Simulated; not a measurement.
# Magnetic order in a calculation of EuIrGe₃

EuIrGe₃ (space group I4mm, No. 107). Collinear spins, PBE+U. Arrows show the moments; their direction in space is only a way to draw them. Other atoms are drawn small. Thin lines mark a cell that repeats in the calculation.

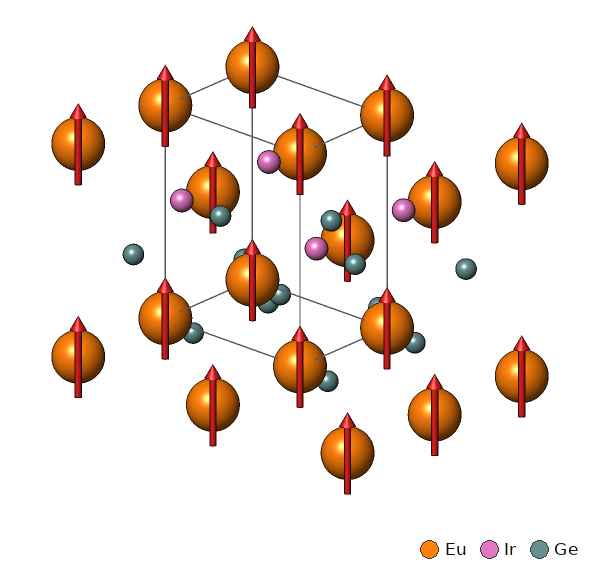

The Eu atoms carry 6.91 μB each, as the program attributes them to the atoms. The cell that ran holds one such atom, so the moments of all Eu atoms are parallel by construction. One run doesn't tell whether another order has a lower energy.

Measured cost: 48 s on 4 threads of Arm Neoverse V1, shared host (SCF, PBE+U, spin-polarised, EuGe3Ir, 5 atoms, k-mesh 10×10×10, cutoff 420 eV).
